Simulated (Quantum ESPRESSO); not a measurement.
# Atoms in NaCrO₂

NaCrO₂ in the trigonal space group R3̄m, a = 2.964 Å and c = 15.515 Å. This is the relaxed structure, by LDA+U in Quantum ESPRESSO.

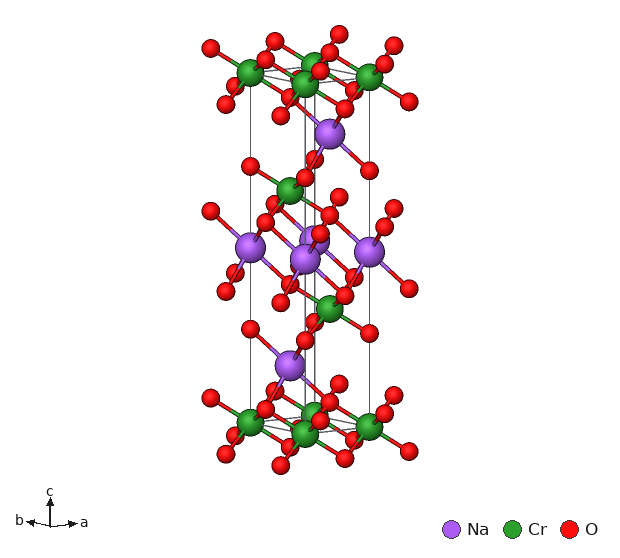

Thin lines mark the conventional cell. Atoms beyond the cell are drawn where they complete the neighbours of those inside.

## Exercises

1. How many O atoms surround each Na, and how far away?
2. How many O atoms surround each Cr, and how are they arranged?

## Answers

1. Six O, 2.32 Å away.
2. Six O, at the corners of a distorted octahedron, 1.99 Å away.

Cost of the run (Quantum ESPRESSO's pw.x, cell relaxation, LDA+U, spin-polarised, NaCrO2, 4 atoms, k-mesh 6×6×6, cutoff 1278.9 eV): 3.8 min of wall time on 8 MPI ranks of Arm Neoverse V2, shared host.

[This study's Quantum ESPRESSO runs used version 7.5.]
